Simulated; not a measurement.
# Single-point calculation of Ti18SO35 (charge +1) (part 1 of 3)

- system: Ti18SO35 (defect cell, 54 atoms in the cell, total charge +1)
- method: DFT PBE, scalar-relativistic, plane waves, PAW, spin-polarised

The structure derives from a Materials Project entry.

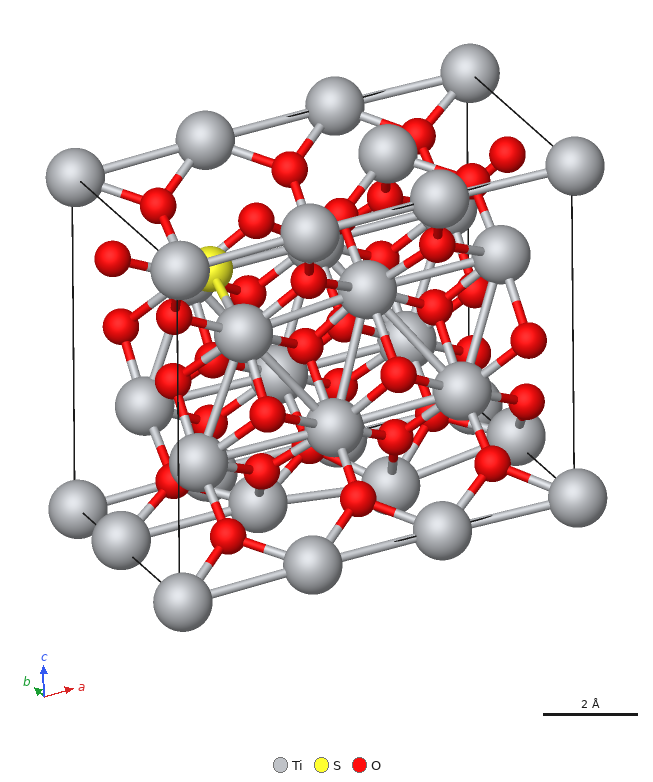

The structure (ball-and-stick view of the cell of the calculation, seen slightly off an axis). An atom can appear more than once, as a periodic image.

Results in brief

| quantity | value |
| --- | --- |
| outcome | converged |
| electrons treated | 431 |
| free energy | −65835.6830 eV |
| Fermi energy | 8.206 eV |
| gap on the k-point mesh | none (metallic) |
| net moment of the cell | 1.00 μB |
| integrated absolute moment | 1.16 μB |
| largest force (length of the vector) | 1.041 eV/Å |
| hardware | 8 threads of AMD EPYC (Zen 5), 32 GiB of memory available, shared host |
| wall time | 53 s (CPU time 6.8 min) |
| peak memory | 5 GiB |

Notes

The cell is charged and computed with a neutralising background, so its energy and pressure depend on the cell and aren't those of a real crystal. The k-point mesh is coarse for a cell of this size, so the results may not be converged.

Input file
```yaml
crystal:
  lattice:
    - [8.904794, 0.0, 0.0]
    - [0.000416, 9.415214, 0.0]
    - [1.48357, 0.242353, 7.083465]
  atoms:
    - { symbol: Ti, position: [0.2237299981, 0.2155964133, 0.6689882218], spin: 0.2 }
    - { symbol: Ti, position: [0.2182834736, 0.7205388506, 0.7018117482] }
    - { symbol: Ti, position: [0.5528602671, 0.2737847723, 0.6810219664] }
    - { symbol: Ti, position: [0.5507600846, 0.7688550056, 0.684715549] }
    - { symbol: Ti, position: [0.8917199552, 0.2743218299, 0.6797502455] }
    - { symbol: Ti, position: [0.8864947452, 0.763269904, 0.6861183055] }
    - { symbol: Ti, position: [0.1103881981, 0.2259864745, 0.311960161] }
    - { symbol: Ti, position: [0.1125134862, 0.7483182678, 0.3354547883] }
    - { symbol: Ti, position: [0.4581462431, 0.2430040386, 0.3036881422] }
    - { symbol: Ti, position: [0.4526536912, 0.7524673691, 0.3239897452] }
    - { symbol: Ti, position: [0.7778745035, 0.2254718227, 0.3181979428] }
    - { symbol: Ti, position: [0.7770543534, 0.7491325682, 0.3242557948] }
    - { symbol: Ti, position: [0.0047145405, -0.0138458823, -0.0082710162] }
    - { symbol: Ti, position: [-0.0134152213, 0.5049439475, 0.0382497246], spin: 0.2 }
    - { symbol: Ti, position: [0.3353390686, -0.0085200175, -0.001436756] }
    - { symbol: Ti, position: [0.3341601021, 0.5085992345, 0.0395564715], spin: 0.2 }
    - { symbol: Ti, position: [0.6703091114, 0.0167997808, -0.0105137563] }
    - { symbol: Ti, position: [0.6689804875, 0.5060545093, -0.010926077] }
    - { symbol: S, position: [0.2007627157, 0.4440049282, 0.8060106542], spin: 0.2 }
    - { symbol: O, position: [0.1911364456, 0.9014837125, 0.8715012555] }
    - { symbol: O, position: [0.5223191156, 0.4101624371, 0.8743310315] }
    - { symbol: O, position: [0.5274932225, 0.9134185159, 0.8719583805] }
    - { symbol: O, position: [0.8561872841, 0.4106514206, 0.8739973547] }
    - { symbol: O, position: [0.8510425263, 0.9121020345, 0.8712391817] }
    - { symbol: O, position: [0.0780309648, 0.3410848841, 0.5354448405] }
    - { symbol: O, position: [0.0807935214, 0.8488912565, 0.5568261657] }
    - { symbol: O, position: [0.4132525839, 0.3419995843, 0.5354547854] }
    - { symbol: O, position: [0.4030136071, 0.8488915263, 0.5555137627] }
    - { symbol: O, position: [0.7445937508, 0.3542154014, 0.5447692785] }
    - { symbol: O, position: [0.7433598121, 0.8598529029, 0.5496633298] }
    - { symbol: O, position: [0.3006797436, 0.3434460149, 0.1930587781] }
    - { symbol: O, position: [0.3020114826, 0.8457125682, 0.1982331131] }
    - { symbol: O, position: [0.6383711697, 0.3405933771, 0.190730203] }
    - { symbol: O, position: [0.6332277854, 0.8517787226, 0.2030364708] }
    - { symbol: O, position: [0.971189693, 0.3419244634, 0.1925906671] }
    - { symbol: O, position: [0.9695432986, 0.8468371091, 0.1978961218] }
    - { symbol: O, position: [0.0314497775, 0.1491160512, 0.7981959815] }
    - { symbol: O, position: [0.014402874, 0.6706628122, 0.8316996447] }
    - { symbol: O, position: [0.3729635549, 0.1499597828, 0.7990411579] }
    - { symbol: O, position: [0.3786435276, 0.6707933856, 0.8319696796] }
    - { symbol: O, position: [0.7010524732, 0.160151737, 0.8019424625] }
    - { symbol: O, position: [0.7002586259, 0.6560866221, 0.8047109812] }
    - { symbol: O, position: [0.2610410179, 0.1321776759, 0.4363000476] }
    - { symbol: O, position: [0.2582361695, 0.6433222672, 0.4576360964] }
    - { symbol: O, position: [0.5957682708, 0.142872767, 0.4473785916] }
    - { symbol: O, position: [0.5929484913, 0.652145234, 0.458190145] }
    - { symbol: O, position: [0.9248622078, 0.141042499, 0.4479815135] }
    - { symbol: O, position: [0.9237948615, 0.6511619351, 0.4575949706] }
    - { symbol: O, position: [0.1479714671, 0.0904746151, 0.1160531643] }
    - { symbol: O, position: [0.1430197085, 0.5914647902, 0.1447974279] }
    - { symbol: O, position: [0.4783289614, 0.09294439, 0.1242935267] }
    - { symbol: O, position: [0.4884429404, 0.5946385641, 0.1404726036] }
    - { symbol: O, position: [0.818346346, 0.0922452603, 0.1235079711] }
    - { symbol: O, position: [0.8016007414, 0.5954640252, 0.1388222334] }
magnetization:
  spin_polarized: true
total_charge: 1
basis:
  ecutwfc: 420
  fft_grid_basis: typed
kpoints:
  mp_grid: { grid: [2, 1, 2] }
hamiltonian:
  xc: pbe
  pseudopotentials: { kind: paw }
scf:
  occupations: { method: gaussian, width: 0.05 }
output:
  forces: true
  stress: false
  eigenvalues: true
  bader: true
  write_density: true
  volumetric_format: npy
  populations: true
```

Command:
```bash
dft run input.yaml --threads 8 --pin off --max-ram 16384MiB --backend cpu --events-out ev --progress --plain --runs-dir out
```

The program's output
```
Engine: dft, x86_64-unknown-linux-gnu
Pseudopotentials: kind: paw
Pseudopotential: Ti, paw, valence charge 12, recommended cutoff 420 eV (normal), Ti.paw
Pseudopotential: S, paw, valence charge 6, recommended cutoff 420 eV (normal), S.paw
Pseudopotential: O, paw, valence charge 6, recommended cutoff 420 eV (normal), O.paw
Functional definition: PBE
  parameter kappa = 0.804
  parameter beta = 0.06672455060314922
  exchange = pbe_x(kappa = kappa, mu = beta*pi^2/3)
  correlation = pbe_c(beta = beta)
Crystal: 54 atoms, lattice volume = 593.882 Å³
Basis set: ecut = 420 eV, 11597 PW (Γ), exchange–correlation on 120×128×100 points (8 copies of the dense FFT grid, shifted against one another)
Bands: 270, of which v1, the nominal top of the filled ones, is band 216 counted from 1 (215 counted from 0)
Symmetry: 1 space group operations
Space group: P1 (ITA 1), of the structure as read, at distance tolerance 8.4e-5 Å
Magnetic group: BNS 1.1 (UNI 1), of the structure as read, at distance tolerance 8.4e-5 Å
k-points: 4
Non-local potential: Ti, projectors of the file, l = 0: 3, l = 1: 2, l = 2: 3, l = 3: 1
Non-local potential: S, projectors of the file, l = 0: 2, l = 1: 2, l = 2: 2
Non-local potential: O, projectors of the file, l = 0: 2, l = 1: 2, l = 2: 1
PAW form: soft (Blöchl's): semilocal exchange-correlation on the pseudo side does not see the compensation charge
PAW one-centre angular grid: Ti, 590 points (default); XC on 64 Gauss nodes
PAW one-centre angular grid: S, 110 points (default); XC on 64 Gauss nodes
PAW one-centre angular grid: O, 110 points (default); XC on 64 Gauss nodes
Initial density: superposition of atomic densities (chi_scale 0.1, normalization cell, long waves kept (reshape's long-wave potential 0.23 eV rms))
Starting moments: Σ|m| = 0.8 μB on 4 of 54 sites
Initial wavefunctions: pseudopotential atomic-orbital guess
Functional: x = pbe(κ = 0.804, μ = 0.2195149727645171), c = pbe(β = 0.06672455060314922)
SCF iter   1: F=—  HF=-65841.400644 eV  |F-HF|=—  |Δ(HF+E_count)|=         —  Δρ=3.18e-2 (↑3.13e-2 ↓3.18e-2)  dr2=2.71e1  dr2_m=1.24e-1  M=1.000 μB ∫|m|=1.017 μB  β_m=0.30  ethr=3.10e-3  ⟨swp⟩=5.6  Hψ=8169  notcnv=0  defer=6
Mixer restart at iter 1: flushing history
preconditioner: auto → Resta (q_TF=auto, 2.586 Å⁻¹)  ε∞=8.3  [insulator: Δε(μ)=0.050 eV  Ē_g=9.550 eV  σ=0.050 eV  W_gap=0.51  n_scr=172 (ndim 8)  ℏωp=25.8 eV  f_vac=0.001  D(μ)=7.77/eV (n_scr^D=36)  ε∞_Penn≈8.3]
spin=Collinear: Resta preconditioning applied to the charge; magnetization (m = ρ↑ − ρ↓) channel mixes plain (no charge-response kernel on spin).
SCF iter   2: F=—  HF=-65837.879988 eV  |F-HF|=—  |Δ(HF+E_count)|=    3.52e0  Δρ=2.21e-2 (↑2.15e-2 ↓2.21e-2)  dr2=1.38e1  dr2_m=6.28e-2  M=1.000 μB ∫|m|=1.017 μB  β_m=0.55  ethr=3.10e-3  ⟨swp⟩=3.0  Hψ=3674  notcnv=0  defer=368
SCF iter   3: F=—  HF=-65836.075489 eV  |F-HF|=—  |Δ(HF+E_count)|=    1.80e0  Δρ=1.13e-2 (↑1.13e-2 ↓1.09e-2)  dr2=3.81e0  dr2_m=5.78e-3  M=1.000 μB ∫|m|=1.057 μB  β_m=0.55  ethr=3.10e-3  ⟨swp⟩=2.0  Hψ=3090  notcnv=0  defer=368
SCF iter   4: F=—  HF=-65835.567289 eV  |F-HF|=—  |Δ(HF+E_count)|=   5.08e-1  Δρ=4.74e-3 (↑3.67e-3 ↓4.74e-3)  dr2=6.19e-1  dr2_m=7.66e-3  M=0.970 μB ∫|m|=1.097 μB  β_m=0.70  ethr=8.83e-4  ⟨swp⟩=3.0  Hψ=3380  notcnv=0  defer=359
SCF iter   5: F=—  HF=-65835.648504 eV  |F-HF|=—  |Δ(HF+E_count)|=   8.12e-2  Δρ=3.08e-3 (↑2.94e-3 ↓3.08e-3)  dr2=2.19e-1  dr2_m=5.69e-4  M=0.998 μB ∫|m|=1.158 μB  β_m=0.64  ethr=1.44e-4  ⟨swp⟩=2.1  Hψ=3189  notcnv=0  defer=358
SCF iter   6: F=—  HF=-65835.645140 eV  |F-HF|=—  |Δ(HF+E_count)|=   3.36e-3  Δρ=1.32e-3 (↑1.10e-3 ↓1.32e-3)  dr2=4.32e-2  dr2_m=6.07e-4  M=0.999 μB ∫|m|=1.171 μB  β_m=0.72  ethr=5.09e-5  ⟨swp⟩=2.0  Hψ=3298  notcnv=0  defer=362
SCF iter   7: F=—  HF=-65835.675262 eV  |F-HF|=—  |Δ(HF+E_count)|=   3.01e-2  Δρ=8.48e-4 (↑6.30e-4 ↓8.48e-4)  dr2=1.55e-2  dr2_m=3.83e-4  M=1.000 μB ∫|m|=1.171 μB  β_m=0.84  ethr=1.00e-5  ⟨swp⟩=2.0  Hψ=3141  notcnv=0  defer=362
SCF iter   8: F=—  HF=-65835.683068 eV  |F-HF|=—  |Δ(HF+E_count)|=   7.81e-3  Δρ=7.22e-4 (↑6.18e-4 ↓7.22e-4)  dr2=1.30e-2  dr2_m=1.01e-4  M=1.000 μB ∫|m|=1.164 μB  β_m=0.75  ethr=3.60e-6  ⟨swp⟩=2.0  Hψ=3396  notcnv=0  defer=362
SCF iter   9: F=—  HF=-65835.682219 eV  |F-HF|=—  |Δ(HF+E_count)|=   8.49e-4  Δρ=2.95e-4 (↑2.04e-4 ↓2.95e-4)  dr2=1.53e-3  dr2_m=3.86e-5  M=1.000 μB ∫|m|=1.159 μB  β_m=0.69  ethr=3.01e-6  ⟨swp⟩=2.0  Hψ=3070  notcnv=0  defer=362
SCF iter  10: F=—  HF=-65835.682619 eV  |F-HF|=—  |Δ(HF+E_count)|=   4.00e-4  Δρ=1.76e-4 (↑1.16e-4 ↓1.76e-4)  dr2=5.71e-4  dr2_m=1.84e-5  M=1.000 μB ∫|m|=1.158 μB  β_m=0.67  ethr=3.55e-7  ⟨swp⟩=2.0  Hψ=3284  notcnv=0  defer=362
SCF iter  11: F=—  HF=-65835.682914 eV  |F-HF|=—  |Δ(HF+E_count)|=   2.95e-4  Δρ=9.97e-5 (↑5.48e-5 ↓9.97e-5)  dr2=1.71e-4  dr2_m=8.20e-6  M=1.000 μB ∫|m|=1.158 μB  β_m=0.75  ethr=1.33e-7  ⟨swp⟩=2.0  Hψ=3059  notcnv=0  defer=362
SCF iter  12: F=—  HF=-65835.682980 eV  |F-HF|=—  |Δ(HF+E_count)|=   6.64e-5  Δρ=5.17e-5 (↑4.54e-5 ↓5.17e-5)  dr2=6.49e-5  dr2_m=6.02e-7  M=1.000 μB ∫|m|=1.158 μB  β_m=0.72  ethr=3.96e-8  ⟨swp⟩=2.0  Hψ=3180  notcnv=0  defer=362
SCF iter  13: F=—  HF=-65835.682985 eV  |F-HF|=—  |Δ(HF+E_count)|=   4.23e-6  Δρ=2.30e-5 (↑2.23e-5 ↓2.30e-5)  dr2=1.45e-5  dr2_m=1.08e-7  M=1.000 μB ∫|m|=1.158 μB  β_m=0.75  ethr=1.51e-8  ⟨swp⟩=2.0  Hψ=3029  notcnv=0  defer=362
SCF iter  14: F=—  HF=-65835.682989 eV  |F-HF|=—  |Δ(HF+E_count)|=   4.19e-6  Δρ=1.41e-5 (↑1.27e-5 ↓1.41e-5)  dr2=4.63e-6  dr2_m=3.09e-8  M=1.000 μB ∫|m|=1.158 μB  β_m=0.78  ethr=3.37e-9  ⟨swp⟩=2.0  Hψ=3266  notcnv=0  defer=362
SCF iter  15: F=—  HF=-65835.682990 eV  |F-HF|=—  |Δ(HF+E_count)|=   8.11e-7  Δρ=7.63e-6 (↑5.96e-6 ↓7.63e-6)  dr2=1.38e-6  dr2_m=3.36e-8  M=1.000 μB ∫|m|=1.158 μB  β_m=0.81  ethr=1.08e-9  ⟨swp⟩=2.0  Hψ=3051  notcnv=0  defer=362
SCF iter  16: F=—  HF=-65835.682990 eV  |F-HF|=—  |Δ(HF+E_count)|=   3.61e-7  Δρ=4.83e-6 (↑3.37e-6 ↓4.83e-6)  dr2=4.76e-7  dr2_m=1.52e-8  M=1.000 μB ∫|m|=1.158 μB  β_m=0.74  ethr=3.21e-10  ⟨swp⟩=2.0  Hψ=3283  notcnv=0  defer=362
SCF iter  17: F=—  HF=-65835.682990 eV  |F-HF|=—  |Δ(HF+E_count)|=   6.27e-8  Δρ=2.05e-6 (↑1.81e-6 ↓2.05e-6)  dr2=1.08e-7  dr2_m=1.45e-9  M=1.000 μB ∫|m|=1.158 μB  β_m=0.75  ethr=1.11e-10  ⟨swp⟩=2.0  Hψ=3193  notcnv=0  defer=362
SCF iter  18: F=—  HF=-65835.682990 eV  |F-HF|=—  |Δ(HF+E_count)|=   3.39e-8  Δρ=1.59e-6 (↑1.20e-6 ↓1.59e-6)  dr2=5.35e-8  dr2_m=9.04e-10  M=1.000 μB ∫|m|=1.158 μB  β_m=0.65  ethr=2.32e-11  ⟨swp⟩=8.6  Hψ=8977  notcnv=0
SCF iter  19: F=—  HF=-65835.682990 eV  |F-HF|=—  |Δ(HF+E_count)|=   2.36e-9  Δρ=8.45e-7 (↑3.39e-7 ↓8.45e-7)  dr2=1.36e-8  dr2_m=6.41e-10  M=1.000 μB ∫|m|=1.158 μB  β_m=0.63  ethr=1.24e-11  ⟨swp⟩=3.0  Hψ=4761  notcnv=0
SCF iter  20: F=-65835.682990 eV  HF=-65835.682990 eV  |F-HF|=8.73e-10  |Δ(HF+E_count)|=   1.15e-9  Δρ=2.57e-7 (↑2.04e-7 ↓2.57e-7)  dr2=1.49e-9  dr2_m=2.50e-11  M=1.000 μB ∫|m|=1.158 μB  ethr=3.15e-12  ⟨swp⟩=3.0  Hψ=4564  notcnv=0
SCF 1 converged in 20 iterations: F = -65835.682990 eV  dr2 = 1.49e-9
  greatest PAW one-centre occupation: 0.999 electrons in one spin orbital (limit 2), on the Ti atom at site 17 (counted from 0), in its partial waves of l = 0
```

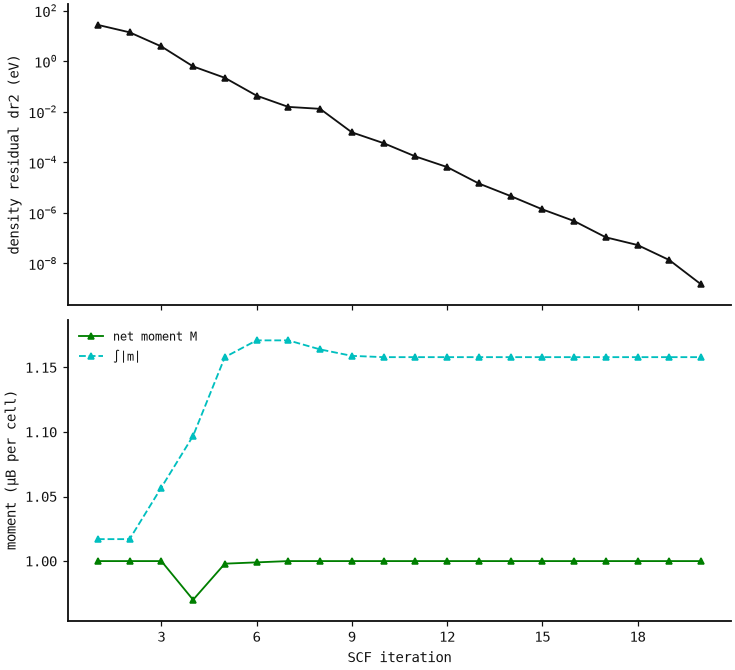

Convergence of the self-consistent field: density residual dr2 and magnetic moment against the SCF iteration. The residual falls at every step. The net moment stays at 1.0 μB per cell.

```
SCF converged after 20 iterations
Magnetization: 0.9996 μB (215.9998 up, 215.0002 down)
Absolute magnetization: 1.1633 μB (∫|ρ↑−ρ↓|, with the PAW one-centre terms)
Spin contamination: 0.0027 ħ² per cell (⟨S²⟩ above its minimum at these occupations)
Per-site moments (μB) at R_I (Å): [(-0.005640417860447631, 0.7634574886842757), (-0.005232061055815537, 0.7837155492640129), (-0.0027880122128720337, 0.7783721529032155), (-0.001597608404400009, 0.7829929490443662), (-0.002485833841909913, 0.770090791057768), (-0.0019477024162393762, 0.782579535040276), (-0.0013106519320334503, 0.7848039770765229), (-0.0006989303716235498, 0.7675285612488508), (-0.0012896718504012339, 0.7718049359651229), (-0.0011086952817378564, 0.7821430062158219), (-0.001717256711804182, 0.7649963952641406), (-0.0005379459432439539, 0.798647363866661), (-0.0024637342472270006, 0.7830296804387428), (-0.0018005418109999249, 0.7657458212684165), (-0.0023213577915827733, 0.7946071516246127), (-0.00042869832434663715, 0.7707038636070553), (-0.001796676029714234, 0.767943895584134), (-0.002779444993035681, 0.7801197252694224), (0.25571323520843836, 0.9702968713748721), (0.014637556945893672, 0.7830296804387428), (0.02343616914526549, 0.7876939851888657), (0.018506529724343808, 0.7946071516246127), (0.023256719527582695, 0.7896587908797178), (0.020881604674374617, 0.7880755933441622), (0.03538909367884542, 0.770090791057768), (0.0070774697291706825, 0.7675285612488508), (0.036348108210235285, 0.7783721529032155), (0.006020685851383114, 0.7857564323428315), (0.004816262376737503, 0.7948552359029261), (0.008753567341065568, 0.7992415682440281), (0.021923292445097317, 0.7707038636070553), (0.004948937818285242, 0.7991737112086491), (0.009111802469396755, 0.7718049359651229), (0.011365959726366994, 0.7821430062158219), (0.017201567506565988, 0.7657458212684165), (0.0036793286303612735, 0.7961069258362712), (0.02347188596751135, 0.7720819690039975), (0.06496667849515232, 0.782579535040276), (0.02434306351144005, 0.7726533988110086), (0.05592740755768092, 0.7829929490443662), (0.007469922338035891, 0.767943895584134), (0.007369620634693275, 0.7801197252694224), (0.004499766468752076, 0.7634574886842757), (0.03216659409765794, 0.7837155492640129), (0.015045647584066879, 0.7649963952641406), (0.004119147324458241, 0.7989622391042461), (0.012796781314981973, 0.7848039770765229), (0.004619035154380547, 0.8019944343939917), (0.008922931282695277, 0.7911945611661945), (0.008167128667039702, 0.7820859279018433), (0.009116376021725917, 0.7980694557572638), (0.01895345561136126, 0.7748880958896952), (0.009215945880594684, 0.7827702633637778), (0.019102846836116832, 0.7739208198342789)]
Free energy (F): -65835.682990 eV
Harris-Foulkes:  -65835.682990 eV  (|F-HF|=8.73e-10)
Internal energy: -65835.670677 eV  (E = F + TS)
E sigma→0 (E₀):  -65835.676834 eV
Entropy (-TS):   -0.012313 eV (-0.228 meV/atom)
Fermi energy:    8.206265 eV
--- Per-component energies (eV) ---
  E_band       = -3799.977052
  E_kinetic    = 11151.937886
  E_local      = -30896.142206  (includes V_loc(G=0)·N_el)
  E_nonlocal   = 1752.726129
  E_hartree    = 12023.289454
  E_xc         = -4452.277378
  E_vxc        = -5602.145763  (∫ρ·V_xc dr)
  E_paw        = -24940.531014  (= ΣΔE_a)
  E_vpaw       = -4253.019625  (= ΣTr[D̂ρ^β])
  E_aug_tail   = 0.087984  (compensation charges beyond the density's cutoff)
  E_ewald      = -30474.761532
  E_smearing   = -0.012313  (= −TS)
  E_closure    = -0.000000  (closes the sum)
  E_deformation_potential = 18.095626  (in the stress; not in F)
  Σ components = -65835.682990   (vs F -65835.682990, Δ=0.00e0)
```
